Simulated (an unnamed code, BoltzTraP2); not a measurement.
## Strain and the band edges of CaC2

What does a small strain do to the gap and valleys of CaC2? The cell was relaxed beforehand at this level; its volume lies 8.4 % under that of the starting entry.

Calculated with the unnamed code; DFT LDA, scalar-relativistic, plane waves, PAW.

## 1. Set-up

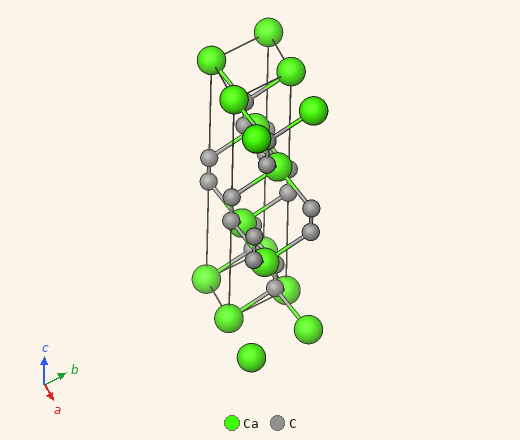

The cell as given, slightly off an axis (calcium green, carbon grey). 2×1×1 cells are drawn. This picture shows the conventional cell, with its axes. Bonds to atoms that aren't drawn are left out. Some periodic images of atoms are drawn too.

Coordinates:

```cif
data_structure
_symmetry_space_group_name_H-M 'P 1'
_symmetry_Int_Tables_number 1
_cell_length_a 4.4250
_cell_length_b 4.4250
_cell_length_c 4.4250
_cell_angle_alpha 50.431
_cell_angle_beta 50.431
_cell_angle_gamma 50.431
_cell_volume 47.43
loop_
_atom_site_label
_atom_site_type_symbol
_atom_site_fract_x
_atom_site_fract_y
_atom_site_fract_z
_atom_site_occupancy
Ca1 Ca 0.00000 0.00000 0.00000 1
C2 C 0.55387 0.55387 0.55387 1
C3 C 0.44613 0.44613 0.44613 1
```

## 2. Tighter thresholds

The runs that follow take small differences, which need a base closer to rest than an ordinary relaxation gives.

input.yaml

```yaml
crystal:
  lattice:
    - [1.8851418929, 1.0883873417, 3.8525104603]
    - [-1.8851418929, 1.0883873417, 3.8525104603]
    - [0.0, -2.1767741963, 3.8525105979]
  atoms:
    - { symbol: Ca, position: [1.0, 0.0, 0.0] }
    - { symbol: C, position: [0.5538702774, 0.5538702774, 0.5538702774] }
    - { symbol: C, position: [0.4461297226, 0.4461297226, 0.4461297226] }
kpoints:
  mp_grid: { grid: [9, 9, 9] }
hamiltonian:
  xc: lda
scf:
  occupations: { method: fixed }
output:
  forces: true
  stress: true
  eigenvalues: true
relax:
  adjacent_minimum: "off"
  f_tol: 0.001
  max_steps: 60
  cell: { stress_tol: 0.01 }
```

The run is started by

```console
$ dft run input.yaml --threads 2 --pin off --max-ram 5120MiB --backend cpu --events-out ev --progress --plain --runs-dir out
```

Numbers of over 12 decimals in the logs are rounded to 6 here.

What it wrote:

```text
Engine: dft, aarch64-unknown-linux-gnu
Pseudopotentials: kind: paw
Pseudopotential: Ca, paw, valence charge 10, recommended cutoff 420 eV (normal), Ca.paw
Pseudopotential: C, paw, valence charge 4, recommended cutoff 420 eV (normal), C.paw
Functional definition: SPW92
  exchange = slater_x
  correlation = pw_c
Crystal: 3 atoms, lattice volume = 47.427 Å³
Basis set: ecut = 420 eV, 925 PW (Γ)
[...]
F+E_penalty+E_count = -2258.18747649 eV   max|allowed force component| = 3.426e-4 eV/Å   (the final SCF, on the basis selected at the relaxed cell)
  cell:  # Å, volume = 47.4267 Å³
    - [1.885142, 1.088387, 3.852510]
    - [-1.885142, 1.088387, 3.852510]
    - [0.0, -2.176774, 3.852511]
  atoms:
    - { symbol: Ca, position: [1.0, 0.0, 0.0] }
    - { symbol: C, position: [0.553870, 0.553870, 0.5538702774] }
    - { symbol: C, position: [0.4461297226, 0.4461297226, 0.4461297226] }
[key lines of the parts left out:]
SCF converged after 6 iterations
Free energy (F): -2258.187476 eV
Fermi energy:    4.707958 eV
P = ⅓ Tr σ = -0.0000 GPa (-0.000 kbar)
```

The job ended after 3.9 s (2 threads of Arm Neoverse V1, shared host; peak memory 0.33 GiB; 7.4 s of CPU time).

Little changed from the start: no atom moved by 0.005 Å and no cell edge by 0.1 %.

Numbers from this step:

| Quantity | Value |
| --- | --- |
| free energy | -2258.1875 eV |
| pressure | -1.59e-6 GPa |
| energy per atom | -752.7292 eV |
| volume per atom | 15.81 Å³ |
| VBM k | 0.4444, 0.4444, 0.4444 |
| CBM k | 0, 0.4444, 0.4444 |
| gap on the ground-state mesh | 2.529 eV |
| direct gap on the ground-state mesh | 3.796 eV |

## 3. Effective masses

Central differences along 13 directions give the curvature at each extremum. Two step lengths are used, which the caption names.

input.yaml, the sections that differ from step 2:

```yaml
scf:
  occupations: { method: gaussian, width: 0.01 }
  n_extra_bands: 9
output:
  eigenvalues: true
  eigenstates:
    kpoints:
      - [4.398e-06, 0.499996672, 0.499996672]
      - [0.002404635, 0.497596435, 0.499996672]
      - [0.001390176, 0.50138245, 0.497225117]
      - [0.004909566, 0.50490184, 0.504901841]
      - [0.002681515, 0.499279341, 0.498036886]
      - [0.000721729, 0.497319555, 0.501956457]
      - [0.0051701, 0.501767926, 0.50346515]
      - [-0.001766856, 0.49483097, 0.496528194]
      [... 151 more points cut here ...]
checkpoint:
  read: start.run
  write: ck
  compress: false
  write_wavefunctions: false
  write_every: 100000
# crystal, kpoints, hamiltonian: as in step 2
# relax: removed
```

What it wrote:

```text
[...]
Crystal: 3 atoms, lattice volume = 47.427 Å³
Basis set: ecut = 420 eV, 925 PW (Γ)
Bands: 18, of which v1, the nominal top of the filled ones, is band 9 counted from 1 (8 counted from 0)
Symmetry: 12 space group operations
[...]
k-points: 85 of 729
[...]
--- Band table (eV; the first three rows and the last of 85) ---
  k-point 0: bands = [... 5 lower, 1.7083, 2.0478, 3.8586, 3.8586, 7.6544, 7.6544, 8.9556, 10.3218, ... 5 higher]
  k-point 1: bands = [... 5 lower, 1.5453, 2.1296, 3.6721, 3.7378, 7.8042, 7.8436, 9.2259, 10.2968, ... 5 higher]
  k-point 2: bands = [... 5 lower, 1.2270, 2.1606, 3.3790, 3.4639, 8.1859, 8.3603, 9.7917, 10.4647, ... 5 higher]
  k-point 84: bands = [... 5 lower, -0.4371, 2.9332, 3.0589, 4.6411, 9.9955, 10.4715, 10.5243, 10.8095, ... 5 higher]
[key lines of the parts left out:]
SCF converged after 7 iterations
Free energy (F): -2258.187476 eV
Fermi energy:    5.972243 eV
```

Wall time 4.3 s (2 threads); peak memory 0.33 GiB.

This step gave:

```yaml
gap: 2.405 eV
least_direct_gap_at_the_extrema: 3.796 eV
```

Principal masses from central differences at 0.008 and 0.03 1/Å; none where several bands meet, where no mass tensor could be fitted or where the gap at the point is too small for a parabola. Band extrema:

```tsv
band	point	k1	k2	k3	valleys in the zone	degeneracy	E - E_VBM (eV)	direct gap there (eV)	m1 (m_e)	m2 (m_e)	m3 (m_e)	DOS mass of one valley (m_e)	conductivity mass (m_e)	non-parabolicity (1/eV)
conduction	F	0	0.5	0.5	3	1	2.405	3.844	0.62	0.8	1.11	0.819	0.796	-
conduction	Γ	0	0	0	1	2	2.893	3.796	-	-	-	-	-	-
valence	T	0.5	0.5	0.5	1	1	0	5.708	0.331	0.523	0.527	0.45	0.439	-
```

The refined gap is 2.405 eV, 124 meV under the value on the ground-state mesh, which misses an extremum.

## 4. Strained cell: uniform, +0.5 %

Uniform scaling of the cell gives the volume potentials and the stiffness against it.

The cell differs from the one that the last finished run ended in (a 4.425 → 4.447 Å, b 4.425 → 4.447 Å, c 4.425 → 4.447 Å).

input.yaml

```yaml
crystal:
  lattice:
    - [1.8945676024, 1.0938292784, 3.8717730126]
    - [-1.8945676024, 1.0938292784, 3.8717730126]
    - [0.0, -2.1876580673, 3.8717731509]
  atoms:
    - { symbol: Ca, position: [1.0, 0.0, 0.0] }
    - { symbol: C, position: [0.5538702774, 0.5538702774, 0.5538702774] }
    - { symbol: C, position: [0.4461297226, 0.4461297226, 0.4461297226] }
kpoints:
  mp_grid: { grid: [6, 6, 6] }
hamiltonian:
  xc: lda
scf:
  occupations: { method: gaussian, width: 0.01 }
  n_extra_bands: 7
output:
  forces: true
  stress: true
  eigenvalues: true
  eigenstates:
    kpoints:
      - [-4.398e-06, 0.5, 0.5]
      - [0.5, -4.398e-06, 0.5]
      - [0.5, 0.5, -4.398e-06]
      - [0.0, 0.0, 0.0]
      - [-0.499979813, -0.499979813, -0.499979813]
  write_potential: true
  volumetric_format: npy
relax:
  adjacent_minimum: "off"
  f_tol: 0.002
  max_steps: 30
```

What it wrote:

```text
[...]
k-point 31: bands = [... 5 lower, -0.6787, 2.9456, 2.9456, 4.6049, 10.2941, 10.4074, 10.6005, 10.6005, ... 3 higher]
--- Relaxed structure (4 steps of the walk, 4 accepted, 0 SCFs on fresh bases) ---
  F+E_penalty+E_count = -2258.18519208 eV   max|allowed force component| = 5.836e-4 eV/Å
  atoms:
    - { symbol: Ca, position: [1.000000, -1.1102230246251565e-16, -5.551115123125783e-17] }
    - { symbol: C, position: [0.553642, 0.553642, 0.553642] }
    - { symbol: C, position: [0.446358, 0.446358, 0.446358] }
[key lines of the parts left out:]
SCF converged after 6 iterations
Free energy (F): -2258.185192 eV
Fermi energy:    5.822104 eV
P = ⅓ Tr σ = -0.9685 GPa (-9.685 kbar)
```

Run time: 3.2 s. Hardware: 2 threads; peak memory 0.3 GiB; 6.1 s of CPU time.

The steps of the relaxation:

```tsv
step	energy less that of the first step (eV)	largest force component (eV/Å)
1	0.0000	0.4278
2	-0.0011	0.0550
3	-0.0011	0.0006
4	-0.0011	0.0006
```

The run keeps the 12 symmetry operations that it works with, so distortions that break them were not tested.

From the run's Fermi level; bands 1 to 9 are filled. Levels at the listed points:

```tsv
k1	k2	k3	band 7 (eV)	band 8 (eV)	band 9 (eV)	band 10 (eV)	band 11 (eV)	band 12 (eV)
0	0.5	0.5	-3.48	-2.697	-2.626	1.217	2.7	3.547
0.5	0	0.5	-3.48	-2.697	-2.626	1.217	2.7	3.547
0.5	0.5	0	-3.48	-2.697	-2.626	1.217	2.7	3.547
0	0	0	-3.926	-2.097	-2.097	1.715	1.715	2.974
-0.5	-0.5	-0.5	-2.877	-2.877	-1.217	4.472	4.585	4.778
```

The pressure is -0.97 GPa.

The energy fell by 0.001 eV; the atoms end within 0.005 Å of the sites as typed.

## 5. Strained cell: uniform, -0.5 %

The opposite sign, so that central differences cancel the even orders.

The cell differs from the one that the last finished run ended in (a 4.447 → 4.403 Å, b 4.447 → 4.403 Å, c 4.447 → 4.403 Å).

Changes to input.yaml since step 4:

```diff
@@ -2,5 +2,5 @@
   lattice:
-    - [1.8945676024, 1.0938292784, 3.8717730126]
-    - [-1.8945676024, 1.0938292784, 3.8717730126]
-    - [0.0, -2.1876580673, 3.8717731509]
+    - [1.8757161834, 1.082945405, 3.833247908]
+    - [-1.8757161834, 1.082945405, 3.833247908]
+    - [0.0, -2.1658903253, 3.8332480449]
   atoms:
```

What it wrote:

```text
[...]
Crystal: 3 atoms, lattice volume = 46.719 Å³
Basis set: ecut = 420 eV, 919 PW (Γ)
Bands: 16, of which v1, the nominal top of the filled ones, is band 9 counted from 1 (8 counted from 0)
Symmetry: 12 space group operations
[...]
k-points: 32 of 216
[...]
k-point 31: bands = [... 5 lower, -0.4878, 3.1664, 3.1664, 4.9205, 10.6486, 10.7940, 10.9761, 10.9761, ... 3 higher]
--- Relaxed structure (4 steps of the walk, 4 accepted, 0 SCFs on fresh bases) ---
  F+E_penalty+E_count = -2258.18515591 eV   max|allowed force component| = 5.974e-4 eV/Å
  atoms:
    - { symbol: Ca, position: [1.000000, 0.0, 0.0] }
    - { symbol: C, position: [0.554099, 0.554099, 0.554099] }
    - { symbol: C, position: [0.445901, 0.445901, 0.445901] }
[key lines of the parts left out:]
SCF converged after 6 iterations
Free energy (F): -2258.185156 eV
Fermi energy:    6.107558 eV
P = ⅓ Tr σ = 1.0345 GPa (10.345 kbar)
```

Run time: 3.2 s. Hardware: 2 threads; peak memory 0.29 GiB.

The steps of the relaxation:

```tsv
step	energy less that of the first step (eV)	largest force component (eV/Å)
1	0.0000	0.4452
2	-0.0011	0.0508
3	-0.0012	0.0006
4	-0.0012	0.0006
```

Forces are held to the 12 operations that the run works with; a distortion that breaks them can't arise in this run.

From the run's Fermi level; bands 1 to 9 are filled. Levels at the listed points:

```tsv
k1	k2	k3	band 7 (eV)	band 8 (eV)	band 9 (eV)	band 10 (eV)	band 11 (eV)	band 12 (eV)
0	0.5	0.5	-3.524	-2.755	-2.656	1.187	2.687	3.607
0.5	0	0.5	-3.524	-2.755	-2.656	1.187	2.687	3.607
0.5	0.5	0	-3.524	-2.755	-2.656	1.187	2.687	3.607
0	0	0	-3.904	-2.113	-2.113	1.666	1.666	3.01
-0.5	-0.5	-0.5	-2.941	-2.941	-1.187	4.541	4.686	4.869
```

The pressure is 1.03 GPa.

## 6. Strained cell: along x, +0.5 %

A stretch along x gives the potentials and stresses for that axis.

Changes to input.yaml since step 5:

```diff
@@ -2,5 +2,5 @@
   lattice:
-    - [1.8757161834, 1.082945405, 3.833247908]
-    - [-1.8757161834, 1.082945405, 3.833247908]
-    - [0.0, -2.1658903253, 3.8332480449]
+    - [1.8945676024, 1.0883873417, 3.8525104603]
+    - [-1.8945676024, 1.0883873417, 3.8525104603]
+    - [0.0, -2.1767741963, 3.8525105979]
   atoms:
```

What it wrote:

```text
[...]
Crystal: 3 atoms, lattice volume = 47.664 Å³
Basis set: ecut = 420 eV, 933 PW (Γ)
Bands: 16, of which v1, the nominal top of the filled ones, is band 9 counted from 1 (8 counted from 0)
Symmetry: 4 space group operations
[...]
k-points: 68 of 216
[...]
k-point 67: bands = [... 5 lower, -0.6149, 3.0024, 3.0178, 4.7194, 10.3967, 10.5472, 10.7142, 10.7435, ... 3 higher]
--- Relaxed structure (3 steps of the walk, 3 accepted, 0 SCFs on fresh bases) ---
  F+E_penalty+E_count = -2258.18703095 eV   max|allowed force component| = 9.820e-5 eV/Å
  atoms:
    - { symbol: Ca, position: [1.0, 0.0, 0.0] }
    - { symbol: C, position: [0.553615, 0.553615, 0.554422] }
    - { symbol: C, position: [0.446385, 0.446385, 0.445578] }
[key lines of the parts left out:]
SCF converged after 6 iterations
Free energy (F): -2258.187031 eV
Fermi energy:    5.924606 eV
P = ⅓ Tr σ = -0.3255 GPa (-3.255 kbar)
```

It took 4.9 s on 2 threads; peak memory 0.33 GiB; 9.4 s of CPU time.

Hardly anything moved in the relaxation; the energy changed by under 0.2 meV an atom.

From the run's Fermi level; bands 1 to 9 are filled. Levels at the listed points:

```tsv
k1	k2	k3	band 7 (eV)	band 8 (eV)	band 9 (eV)	band 10 (eV)	band 11 (eV)	band 12 (eV)
0	0.5	0.5	-3.499	-2.715	-2.643	1.205	2.697	3.563
0.5	0	0.5	-3.499	-2.715	-2.643	1.205	2.697	3.563
0.5	0.5	0	-3.498	-2.729	-2.664	1.213	2.679	3.55
0	0	0	-3.918	-2.122	-2.107	1.673	1.699	2.974
-0.5	-0.5	-0.5	-2.922	-2.907	-1.205	4.472	4.623	4.79
```

## 7. Strained cell: along x, -0.5 %

The same strain reversed: the difference of the two runs gives the linear term.

Changes to input.yaml since step 6:

```diff
@@ -2,4 +2,4 @@
   lattice:
-    - [1.8945676024, 1.0883873417, 3.8525104603]
-    - [-1.8945676024, 1.0883873417, 3.8525104603]
+    - [1.8757161834, 1.0883873417, 3.8525104603]
+    - [-1.8757161834, 1.0883873417, 3.8525104603]
     - [0.0, -2.1767741963, 3.8525105979]
```

What it wrote:

```text
[...]
Crystal: 3 atoms, lattice volume = 47.190 Å³
Basis set: ecut = 420 eV, 925 PW (Γ)
Bands: 16, of which v1, the nominal top of the filled ones, is band 9 counted from 1 (8 counted from 0)
Symmetry: 4 space group operations
[...]
k-points: 68 of 216
[...]
k-point 67: bands = [... 5 lower, -0.5536, 3.0927, 3.1086, 4.8033, 10.5418, 10.6496, 10.8320, 10.8605, ... 3 higher]
--- Relaxed structure (3 steps of the walk, 3 accepted, 0 SCFs on fresh bases) ---
  F+E_penalty+E_count = -2258.18704039 eV   max|allowed force component| = 3.103e-5 eV/Å
  atoms:
    - { symbol: Ca, position: [1.000000, 0.0, 5.551115123125783e-17] }
    - { symbol: C, position: [0.554154, 0.554154, 0.553261] }
    - { symbol: C, position: [0.445846, 0.445846, 0.446739] }
[key lines of the parts left out:]
SCF converged after 6 iterations
Free energy (F): -2258.187040 eV
Fermi energy:    5.998502 eV
P = ⅓ Tr σ = 0.3320 GPa (3.320 kbar)
```

Wall time 5.1 s (2 threads); peak memory 0.33 GiB.

No atom moved by 0.005 Å in the relaxation.

From the run's Fermi level; bands 1 to 9 are filled. Levels at the listed points:

```tsv
k1	k2	k3	band 7 (eV)	band 8 (eV)	band 9 (eV)	band 10 (eV)	band 11 (eV)	band 12 (eV)
0	0.5	0.5	-3.501	-2.732	-2.635	1.204	2.695	3.595
0.5	0	0.5	-3.501	-2.732	-2.635	1.204	2.695	3.595
0.5	0.5	0	-3.502	-2.717	-2.614	1.195	2.714	3.608
0	0	0	-3.909	-2.098	-2.083	1.687	1.714	3.015
-0.5	-0.5	-0.5	-2.906	-2.89	-1.195	4.543	4.651	4.833
```

[end of part 1 of 2]

[Launcher and loader lines and one remark on files are left out of these logs.]

[Logs are printed without paths, hosts, clocks, repeated set-up lines and the standing remarks that a program may print on its own settings, such as how far it seeks lower states.]

[Hosts, paths, dates, database ids (printed as entryN), source tags and the programs' standing remarks are cut or masked in the printed files.]
